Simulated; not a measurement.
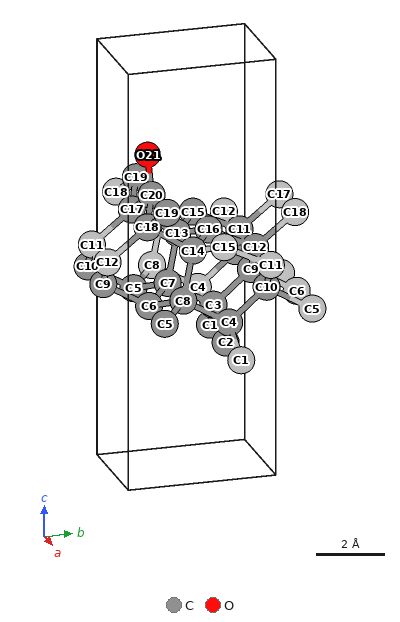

The structure as given in the input (ball-and-stick view of the cell of the calculation, with the vacuum cut short, seen slightly off an axis; neighbours outside the cell are drawn fainter; atoms are numbered from 1 in the order of the input). An atom can appear more than once, as a periodic image. Near neighbours in the periodic cell (some may lie outside the picture): C has 2 C at 1.48 to 1.54 Å; C has 4 C at 1.48 to 1.58 Å; C has 3 C at 1.48 to 1.57 Å; C has 2 C at 1.48 Å and 1 O at 1.26 Å; O has 1 C at 1.26 Å.

**Geometry relaxation of C20O (part 1 of 4)**

- system: C20O (slab, 21 atoms in the cell)
- method: DFT PBE, scalar-relativistic, plane waves, PAW, PAW set soft_1, spin-polarised

The structure derives from an entry of the Crystallography Open Database. The input holds or restrains some coordinates. Forces given for the steps count only the free coordinates. Figures and captions count atoms from 1; the log counts them from 0 in places.

### Log
```
Engine: dft, aarch64-unknown-linux-gnu
Pseudopotentials: kind: paw
Pseudopotential: C, paw, valence charge 4, recommended cutoff 420 eV (normal), [file]
Pseudopotential: O, paw, valence charge 6, recommended cutoff 420 eV (normal), [file]
Functional definition: PBE
  parameter kappa = 0.804
  parameter beta = 0.06672455060314922
  exchange = pbe_x(kappa = kappa, mu = beta*pi^2/3)
  correlation = pbe_c(beta = beta)
Crystal: 21 atoms, lattice volume = 475.504 Å³
Basis set: ecut = 420 eV, 9291 PW (Γ), exchange–correlation on 72×72×270 points (8 copies of the dense FFT grid, shifted against one another)
Bands: 65, of which v1, the nominal top of the filled ones, is band 43 counted from 1 (42 counted from 0)
Symmetry: 1 space group operations
k-points: 20 of 36 (time reversal used)
Non-local potential: C, projectors of the file, l = 0: 2, l = 1: 2, l = 2: 1
Non-local potential: O, projectors of the file, l = 0: 2, l = 1: 2, l = 2: 1
PAW form: soft (Blöchl's): semilocal exchange-correlation on the pseudo side does not see the compensation charge
PAW one-centre angular grid: C, 110 points (default); XC on 64 Gauss nodes
PAW one-centre angular grid: O, 110 points (default); XC on 64 Gauss nodes
Initial density: superposition of atomic densities (neutral atoms: chi_scale 0, normalization atom)
Starting moments: Σ|m| = 2 μB on 1 of 21 sites
Initial wavefunctions: pseudopotential atomic-orbital guess
Functional: x = pbe(κ = 0.804, μ = 0.2195149727645171), c = pbe(β = 0.06672455060314922)
SCF iter   1: F=—  HF=-5564.571485 eV  |F-HF|=—  |Δ(HF+E_count)|=         —  Δρ=4.32e-2 (↑3.69e-2 ↓4.32e-2)  dr2=2.02e1  dr2_m=1.68e0  M=0.539 μB ∫|m|=0.921 μB  β_m=0.30  ethr=3.10e-3  p=-0.000 e·Å  D=-1.29e-7 V/Å  ΔV_dip=0.00 eV  dr2_dipole=6.57e-1  V_vac-E_F(+/−)=8.20/8.20 eV  ⟨swp⟩=7.9  Hψ=14258  notcnv=0  defer=267
efield: sawtooth ramp at fractional position 0.8205 (placed from the atoms, in the widest stretch of the axis that holds none; the zero of the levels goes with the place), width 0.0400; the density the first Hamiltonian is built on has a dipole p = -0.000 e·Å; the dipole correction subtracts the counter field D = -1.29e-7 V/Å, which shifts the + side's vacuum level by +0.00 eV against the − side's; the planar-averaged density in the ramp window peaks in size at 9.0e-8 e/Å³
preconditioner: auto → LDOS  [metal: Δε(μ)=0.018 eV  Ē_g=14.897 eV  σ=0.050 eV  W_gap=0.20  n_scr=70 (ndim 8)  ℏωp=15.8 eV  f_vac=0.623  D(μ)=6.57/eV (n_scr^D=30)]
spin=Collinear: LDOS preconditioning applied to the charge; magnetization (m = ρ↑ − ρ↓) channel mixes plain (no charge-response kernel on spin).
SCF iter   2: F=—  HF=-5561.525972 eV  |F-HF|=—  |Δ(HF+E_count)|=    3.05e0  Δρ=3.16e-2 (↑2.48e-2 ↓3.16e-2)  dr2=9.03e0  dr2_m=1.09e0  M=0.545 μB ∫|m|=0.832 μB  β_m=0.30  ethr=3.10e-3  p=0.048 e·Å  D=1.82e-2 V/Å  ΔV_dip=-0.37 eV  dr2_dipole=1.73e-1  V_vac-E_F(+/−)=7.67/8.04 eV  ⟨swp⟩=2.9  Hψ=4902  notcnv=0  defer=640  κ⁻¹=1.0e0(r=1)
SCF iter   3: F=—  HF=-5559.305652 eV  |F-HF|=—  |Δ(HF+E_count)|=    2.22e0  Δρ=1.42e-2 (↑1.13e-2 ↓1.42e-2)  dr2=7.22e-1  dr2_m=5.61e-1  M=0.726 μB ∫|m|=0.931 μB  β_m=0.30  ethr=3.10e-3  p=0.122 e·Å  D=4.64e-2 V/Å  ΔV_dip=-0.93 eV  dr2_dipole=2.05e-2  V_vac-E_F(+/−)=6.74/7.67 eV  ⟨swp⟩=3.0  Hψ=4081  notcnv=0  defer=640  κ⁻¹=3.1e-2(r=2)
SCF iter   4: F=—  HF=-5559.391214 eV  |F-HF|=—  |Δ(HF+E_count)|=   8.56e-2  Δρ=1.14e-2 (↑8.17e-3 ↓1.14e-2)  dr2=2.97e-1  dr2_m=3.58e-1  M=0.763 μB ∫|m|=0.935 μB  β_m=0.30  ethr=8.40e-4  p=0.133 e·Å  D=5.06e-2 V/Å  ΔV_dip=-1.02 eV  dr2_dipole=1.51e-3  V_vac-E_F(+/−)=6.52/7.54 eV  ⟨swp⟩=2.8  Hψ=4409  notcnv=0  defer=640  κ⁻¹=1.6e-2(r=3)
SCF iter   5: F=—  HF=-5559.491215 eV  |F-HF|=—  |Δ(HF+E_count)|=   1.00e-1  Δρ=9.06e-3 (↑5.78e-3 ↓9.06e-3)  dr2=1.63e-1  dr2_m=2.17e-1  M=0.817 μB ∫|m|=0.964 μB  β_m=0.30  ethr=3.45e-4  p=0.130 e·Å  D=4.93e-2 V/Å  ΔV_dip=-0.99 eV  dr2_dipole=8.34e-3  V_vac-E_F(+/−)=6.43/7.42 eV  ⟨swp⟩=2.9  Hψ=3797  notcnv=0  defer=640  κ⁻¹=5.2e-4(r=4)
SCF iter   6: F=—  HF=-5559.539783 eV  |F-HF|=—  |Δ(HF+E_count)|=   4.86e-2  Δρ=5.93e-3 (↑4.43e-3 ↓5.93e-3)  dr2=3.32e-2  dr2_m=1.12e-1  M=0.894 μB ∫|m|=1.024 μB  β_m=0.30  ethr=1.90e-4  p=0.117 e·Å  D=4.44e-2 V/Å  ΔV_dip=-0.89 eV  dr2_dipole=3.26e-5  V_vac-E_F(+/−)=6.45/7.34 eV  ⟨swp⟩=2.2  Hψ=2739  notcnv=0  defer=640  κ⁻¹=1.5e-4(r=5)
SCF iter   7: F=—  HF=-5559.567214 eV  |F-HF|=—  |Δ(HF+E_count)|=   2.74e-2  Δρ=3.97e-3 (↑3.89e-3 ↓3.97e-3)  dr2=1.03e-2  dr2_m=6.51e-2  M=0.979 μB ∫|m|=1.093 μB  β_m=1.20  ethr=3.86e-5  p=0.112 e·Å  D=4.26e-2 V/Å  ΔV_dip=-0.86 eV  dr2_dipole=7.61e-4  V_vac-E_F(+/−)=6.46/7.32 eV  ⟨swp⟩=2.3  Hψ=4207  notcnv=0  defer=640
Mixer restart at iter 7: flushing history
spin-set hold released at iteration 7 (site moments contracting): the magnetisation degrees of freedom join the quasi-Newton model from the next iteration; the mixer history was flushed
SCF iter   8: F=—  HF=-5559.619885 eV  |F-HF|=—  |Δ(HF+E_count)|=   5.27e-2  Δρ=2.84e-3 (↑1.24e-3 ↓2.84e-3)  dr2=5.96e-2  dr2_m=1.41e-2  M=1.160 μB ∫|m|=1.255 μB  β_m=0.38  ethr=1.20e-5  p=0.111 e·Å  D=4.23e-2 V/Å  ΔV_dip=-0.85 eV  dr2_dipole=1.36e-2  V_vac-E_F(+/−)=6.49/7.34 eV  ⟨swp⟩=3.0  Hψ=5624  notcnv=0  defer=640
density mixer auto → msr1: a metal under ldos (density of states about μ 1.10 of a free-electron gas's, 70 screened modes)
SCF iter   9: F=—  HF=-5559.632168 eV  |F-HF|=—  |Δ(HF+E_count)|=   1.23e-2  Δρ=2.40e-3 (↑1.07e-3 ↓2.40e-3)  dr2=4.20e-2  dr2_m=1.07e-2  M=1.214 μB ∫|m|=1.305 μB  β_m=0.69  ethr=1.20e-5  p=0.107 e·Å  D=4.05e-2 V/Å  ΔV_dip=-0.81 eV  dr2_dipole=1.07e-2  V_vac-E_F(+/−)=6.52/7.33 eV  ⟨swp⟩=2.3  Hψ=3876  notcnv=0  defer=640
SCF iter  10: F=—  HF=-5559.652299 eV  |F-HF|=—  |Δ(HF+E_count)|=   2.01e-2  Δρ=8.54e-4 (↑4.95e-4 ↓8.54e-4)  dr2=4.35e-3  dr2_m=1.45e-3  M=1.329 μB ∫|m|=1.457 μB  β_m=0.80  ethr=1.20e-5  p=0.089 e·Å  D=3.41e-2 V/Å  ΔV_dip=-0.68 eV  dr2_dipole=6.87e-4  V_vac-E_F(+/−)=6.61/7.30 eV  ⟨swp⟩=2.8  Hψ=4313  notcnv=0  defer=640
SCF iter  11: F=—  HF=-5559.656375 eV  |F-HF|=—  |Δ(HF+E_count)|=   4.08e-3  Δρ=5.56e-4 (↑5.54e-4 ↓5.56e-4)  dr2=3.14e-3  dr2_m=9.61e-4  M=1.332 μB ∫|m|=1.508 μB  β_m=0.80  ethr=5.06e-6  p=0.088 e·Å  D=3.35e-2 V/Å  ΔV_dip=-0.67 eV  dr2_dipole=3.24e-4  V_vac-E_F(+/−)=6.61/7.28 eV  ⟨swp⟩=2.0  Hψ=4201  notcnv=0  defer=640
SCF iter  12: F=—  HF=-5559.658174 eV  |F-HF|=—  |Δ(HF+E_count)|=   1.80e-3  Δρ=5.24e-4 (↑4.59e-4 ↓5.24e-4)  dr2=4.02e-4  dr2_m=1.02e-3  M=1.332 μB ∫|m|=1.540 μB  β_m=0.90  ethr=3.65e-6  p=0.087 e·Å  D=3.31e-2 V/Å  ΔV_dip=-0.66 eV  dr2_dipole=8.37e-5  V_vac-E_F(+/−)=6.61/7.28 eV  ⟨swp⟩=2.1  Hψ=3385  notcnv=0  defer=640
SCF iter  13: F=—  HF=-5559.661020 eV  |F-HF|=—  |Δ(HF+E_count)|=   2.85e-3  Δρ=5.42e-4 (↑4.77e-4 ↓5.42e-4)  dr2=2.61e-4  dr2_m=1.09e-3  M=1.332 μB ∫|m|=1.590 μB  β_m=0.39  ethr=4.68e-7  p=0.088 e·Å  D=3.33e-2 V/Å  ΔV_dip=-0.67 eV  dr2_dipole=4.02e-7  V_vac-E_F(+/−)=6.61/7.28 eV  ⟨swp⟩=3.3  Hψ=4589  notcnv=0  defer=640
SCF iter  14: F=-5559.668260 eV  HF=-5559.667088 eV  |F-HF|=1.17e-3  |Δ(HF+E_count)|=   6.07e-3  Δρ=5.91e-4 (↑5.14e-4 ↓5.91e-4)  dr2=6.63e-4  dr2_m=1.23e-3  M=1.333 μB ∫|m|=1.694 μB  β_m=0.47  ethr=3.04e-7  p=0.087 e·Å  D=3.33e-2 V/Å  ΔV_dip=-0.67 eV  dr2_dipole=3.66e-6  V_vac-E_F(+/−)=6.60/7.27 eV  ⟨swp⟩=3.3  Hψ=5247  notcnv=0  defer=640
SCF iter  15: F=-5559.677239 eV  HF=-5559.676900 eV  |F-HF|=3.39e-4  |Δ(HF+E_count)|=   9.81e-3  Δρ=4.97e-4 (↑4.90e-4 ↓4.97e-4)  dr2=9.82e-4  dr2_m=8.75e-4  M=1.343 μB ∫|m|=1.878 μB  β_m=0.99  ethr=3.04e-7  p=0.087 e·Å  D=3.33e-2 V/Å  ΔV_dip=-0.67 eV  dr2_dipole=1.25e-4  V_vac-E_F(+/−)=6.58/7.25 eV  ⟨swp⟩=4.0  Hψ=5702  notcnv=0  defer=640
SCF iter  16: F=-5559.676083 eV  HF=-5559.675837 eV  |F-HF|=2.45e-4  |Δ(HF+E_count)|=   1.06e-3  Δρ=5.65e-4 (↑3.55e-4 ↓5.65e-4)  dr2=9.86e-4  dr2_m=8.59e-4  M=1.340 μB ∫|m|=1.852 μB  β_m=0.61  ethr=3.04e-7  p=0.084 e·Å  D=3.20e-2 V/Å  ΔV_dip=-0.64 eV  dr2_dipole=7.91e-5  V_vac-E_F(+/−)=6.59/7.23 eV  ⟨swp⟩=3.0  Hψ=3907  notcnv=0  defer=640  recentre
SCF iter  17: F=-5559.682678 eV  HF=-5559.683985 eV  |F-HF|=1.31e-3  |Δ(HF+E_count)|=   8.15e-3  Δρ=4.51e-4 (↑4.51e-4 ↓4.41e-4)  dr2=2.09e-3  dr2_m=5.80e-4  M=1.412 μB ∫|m|=2.183 μB  β_m=0.82  ethr=3.04e-7  p=0.082 e·Å  D=3.13e-2 V/Å  ΔV_dip=-0.63 eV  dr2_dipole=3.21e-4  V_vac-E_F(+/−)=6.56/7.19 eV  ⟨swp⟩=5.3  Hψ=6928  notcnv=0  defer=640
SCF iter  18: F=-5559.682517 eV  HF=-5559.682636 eV  |F-HF|=1.18e-4  |Δ(HF+E_count)|=   1.35e-3  Δρ=7.20e-4 (↑6.43e-4 ↓7.20e-4)  dr2=2.14e-3  dr2_m=1.88e-3  M=1.487 μB ∫|m|=2.374 μB  β_m=0.81  ethr=3.04e-7  p=0.078 e·Å  D=2.98e-2 V/Å  ΔV_dip=-0.60 eV  dr2_dipole=6.92e-4  V_vac-E_F(+/−)=6.55/7.15 eV  ⟨swp⟩=4.0  Hψ=5901  notcnv=0  defer=640
SCF iter  19: F=-5559.672855 eV  HF=-5559.684887 eV  |F-HF|=1.20e-2  |Δ(HF+E_count)|=   2.25e-3  Δρ=1.16e-3 (↑8.70e-4 ↓1.16e-3)  dr2=1.58e-2  dr2_m=2.12e-3  M=1.512 μB ∫|m|=2.192 μB  β_m=0.91  ethr=3.04e-7  p=0.071 e·Å  D=2.70e-2 V/Å  ΔV_dip=-0.54 eV  dr2_dipole=2.56e-3  V_vac-E_F(+/−)=6.56/7.11 eV  ⟨swp⟩=5.2  Hψ=7495  notcnv=0  defer=640  recentre
SCF iter  20: F=-5559.688738 eV  HF=-5559.687959 eV  |F-HF|=7.79e-4  |Δ(HF+E_count)|=   3.07e-3  Δρ=5.09e-4 (↑4.38e-4 ↓5.09e-4)  dr2=4.55e-4  dr2_m=9.19e-4  M=1.495 μB ∫|m|=2.296 μB  β_m=0.95  ethr=3.04e-7  p=0.079 e·Å  D=3.00e-2 V/Å  ΔV_dip=-0.60 eV  dr2_dipole=7.47e-5  V_vac-E_F(+/−)=6.55/7.16 eV  ⟨swp⟩=4.3  Hψ=6630  notcnv=0  defer=640
SCF iter  21: F=-5559.691210 eV  HF=-5559.699490 eV  |F-HF|=8.28e-3  |Δ(HF+E_count)|=   1.15e-2  Δρ=1.02e-3 (↑9.67e-4 ↓1.02e-3)  dr2=1.09e-2  dr2_m=3.66e-3  M=1.680 μB ∫|m|=2.810 μB  β_m=0.98  ethr=3.04e-7  p=0.072 e·Å  D=2.73e-2 V/Å  ΔV_dip=-0.55 eV  dr2_dipole=3.40e-3  V_vac-E_F(+/−)=6.51/7.06 eV  ⟨swp⟩=5.0  Hψ=7085  notcnv=0  defer=640
SCF iter  22: F=-5559.626954 eV  HF=-5559.696032 eV  |F-HF|=6.91e-2  |Δ(HF+E_count)|=   3.46e-3  Δρ=2.36e-3 (↑2.36e-3 ↓1.98e-3)  dr2=7.46e-2  dr2_m=1.34e-2  M=1.840 μB ∫|m|=3.585 μB  β_m=0.98  ethr=3.04e-7  p=0.059 e·Å  D=2.23e-2 V/Å  ΔV_dip=-0.45 eV  dr2_dipole=2.31e-2  V_vac-E_F(+/−)=6.36/6.81 eV  ⟨swp⟩=5.8  Hψ=8926  notcnv=0  defer=640  recentre
SCF iter  23: F=-5559.698571 eV  HF=-5559.697645 eV  |F-HF|=9.26e-4  |Δ(HF+E_count)|=   1.61e-3  Δρ=7.70e-4 (↑7.47e-4 ↓7.70e-4)  dr2=1.98e-3  dr2_m=2.23e-3  M=1.599 μB ∫|m|=2.521 μB  β_m=0.95  ethr=3.04e-7  p=0.072 e·Å  D=2.74e-2 V/Å  ΔV_dip=-0.55 eV  dr2_dipole=3.16e-4  V_vac-E_F(+/−)=6.56/7.11 eV  ⟨swp⟩=6.0  Hψ=9775  notcnv=0  defer=640
SCF iter  24: F=-5559.717534 eV  HF=-5559.715715 eV  |F-HF|=1.82e-3  |Δ(HF+E_count)|=   1.81e-2  Δρ=7.67e-4 (↑7.32e-4 ↓7.67e-4)  dr2=1.46e-3  dr2_m=2.20e-3  M=1.682 μB ∫|m|=2.798 μB  β_m=0.95  ethr=3.04e-7  p=0.067 e·Å  D=2.54e-2 V/Å  ΔV_dip=-0.51 eV  dr2_dipole=6.40e-5  V_vac-E_F(+/−)=6.53/7.04 eV  ⟨swp⟩=5.2  Hψ=7281  notcnv=0  defer=640
SCF iter  25: F=-5559.729317 eV  HF=-5559.732123 eV  |F-HF|=2.81e-3  |Δ(HF+E_count)|=   1.64e-2  Δρ=7.04e-4 (↑7.04e-4 ↓5.42e-4)  dr2=4.95e-3  dr2_m=7.95e-4  M=1.815 μB ∫|m|=3.285 μB  β_m=0.90  ethr=3.04e-7  p=0.053 e·Å  D=2.01e-2 V/Å  ΔV_dip=-0.40 eV  dr2_dipole=2.68e-4  V_vac-E_F(+/−)=6.50/6.90 eV  ⟨swp⟩=5.8  Hψ=8095  notcnv=0  defer=640
SCF iter  26: F=-5559.676271 eV  HF=-5559.634372 eV  |F-HF|=4.19e-2  |Δ(HF+E_count)|=   9.78e-2  Δρ=2.86e-3 (↑2.83e-3 ↓2.86e-3)  dr2=1.02e-2  dr2_m=3.34e-2  M=1.906 μB ∫|m|=3.754 μB  β_m=0.90  ethr=3.04e-7  p=0.032 e·Å  D=1.21e-2 V/Å  ΔV_dip=-0.24 eV  dr2_dipole=1.94e-4  V_vac-E_F(+/−)=6.44/6.68 eV  ⟨swp⟩=5.8  Hψ=9113  notcnv=0  defer=640  recentre
SCF iter  27: F=-5559.726057 eV  HF=-5559.724567 eV  |F-HF|=1.49e-3  |Δ(HF+E_count)|=   9.02e-2  Δρ=5.87e-4 (↑5.32e-4 ↓5.87e-4)  dr2=4.39e-4  dr2_m=1.29e-3  M=1.725 μB ∫|m|=2.959 μB  β_m=0.90  ethr=3.04e-7  p=0.061 e·Å  D=2.34e-2 V/Å  ΔV_dip=-0.47 eV  dr2_dipole=1.41e-5  V_vac-E_F(+/−)=6.52/6.99 eV  ⟨swp⟩=6.4  Hψ=10095  notcnv=0  defer=640  recentre
SCF iter  28: F=-5559.732102 eV  HF=-5559.731536 eV  |F-HF|=5.65e-4  |Δ(HF+E_count)|=   6.97e-3  Δρ=3.27e-4 (↑3.27e-4 ↓3.12e-4)  dr2=8.97e-5  dr2_m=4.33e-4  M=1.769 μB ∫|m|=3.117 μB  β_m=0.95  ethr=3.04e-7  p=0.057 e·Å  D=2.17e-2 V/Å  ΔV_dip=-0.44 eV  dr2_dipole=1.30e-5  V_vac-E_F(+/−)=6.51/6.95 eV  ⟨swp⟩=4.0  Hψ=5880  notcnv=0  defer=640
SCF iter  29: F=-5559.733741 eV  HF=-5559.733729 eV  |F-HF|=1.21e-5  |Δ(HF+E_count)|=   2.19e-3  Δρ=1.81e-4 (↑1.25e-4 ↓1.81e-4)  dr2=1.26e-4  dr2_m=8.46e-5  M=1.793 μB ∫|m|=3.209 μB  β_m=0.91  ethr=1.04e-7  p=0.053 e·Å  D=2.03e-2 V/Å  ΔV_dip=-0.41 eV  dr2_dipole=2.53e-6  V_vac-E_F(+/−)=6.51/6.91 eV  ⟨swp⟩=4.0  Hψ=5543  notcnv=0  defer=640
SCF iter  30: F=-5559.734045 eV  HF=-5559.734039 eV  |F-HF|=5.54e-6  |Δ(HF+E_count)|=   3.10e-4  Δρ=6.32e-5 (↑6.32e-5 ↓5.05e-5)  dr2=1.95e-5  dr2_m=1.09e-5  M=1.802 μB ∫|m|=3.245 μB  β_m=0.96  ethr=1.04e-7  p=0.052 e·Å  D=1.97e-2 V/Å  ΔV_dip=-0.40 eV  dr2_dipole=9.14e-7  V_vac-E_F(+/−)=6.50/6.90 eV  ⟨swp⟩=3.4  Hψ=4793  notcnv=0  defer=640
SCF iter  31: F=-5559.734067 eV  HF=-5559.734062 eV  |F-HF|=5.38e-6  |Δ(HF+E_count)|=   2.28e-5  Δρ=3.31e-5 (↑3.31e-5 ↓3.12e-5)  dr2=2.94e-6  dr2_m=3.95e-6  M=1.803 μB ∫|m|=3.246 μB  β_m=0.93  ethr=1.82e-8  p=0.051 e·Å  D=1.95e-2 V/Å  ΔV_dip=-0.39 eV  dr2_dipole=6.58e-8  V_vac-E_F(+/−)=6.51/6.90 eV  ⟨swp⟩=37.6  Hψ=37318  notcnv=0
SCF iter  32: F=-5559.734081 eV  HF=-5559.734081 eV  |F-HF|=7.78e-8  |Δ(HF+E_count)|=   1.92e-5  Δρ=1.34e-5 (↑9.51e-6 ↓1.34e-5)  dr2=1.03e-6  dr2_m=4.32e-7  M=1.806 μB ∫|m|=3.255 μB  ethr=3.41e-9  p=0.051 e·Å  D=1.94e-2 V/Å  ΔV_dip=-0.39 eV  dr2_dipole=2.97e-9  V_vac-E_F(+/−)=6.50/6.89 eV  ⟨swp⟩=21.8  Hψ=27401  notcnv=0
at 6 of the mixer's solves, the last at iteration 24, it left a direction of its history that read negative out of its fit and stepped the other way along it
SCF 1 converged in 32 iterations: F = -5559.734081 eV  dr2 = 1.03e-6
  Residual-converged pass: ⟨swp⟩=1.0  Hψ=2761  notcnv=0  max |occ|·‖R‖ = 7.0e-9 eV (tolerance 1.0e-8 eV)  dr2=1.03e-6  dr2_m=4.32e-7  dr2_onsite=4.94e-8  max |Δocc| = 4.7e-10
  greatest PAW one-centre occupation: 0.887 electrons in one spin orbital (limit 2), on the O atom at site 20 (counted from 0), in its partial waves of l = 0
relax step   1: F+E_penalty+E_count = -5559.73408116 eV  Δ(F+E_penalty+E_count) = +0.000e0 eV  max|allowed force component| = 4.865e0 eV/Å  Δτ_max = 0.0000 Å  (32 SCF iters, dr2 threshold 1.56e-5 eV, accepted)
Initial density: handed on by an earlier stage of this run
Starting moments: Σ|m| = 2 μB on 1 of 21 sites; this step starts from the density that it was given
Initial wavefunctions: those handed on with the density
iter 1 solved again at ethr=4.58e-5 eV; its pass at ethr=3.10e-3 eV (dr2=3.94e-2 eV) is discarded
```

Run time: a run of the PBE relaxation behind this (21 atoms in its input) took 5.5 min on 4 threads of Arm Neoverse V2, with a peak memory of 1.5 GiB. Command: `dft run input.yaml --threads 4 --pin off --max-ram 12288MiB --backend cpu --events-out ev --progress --plain --runs-dir out`. The host was shared with other jobs. The program was a development build.
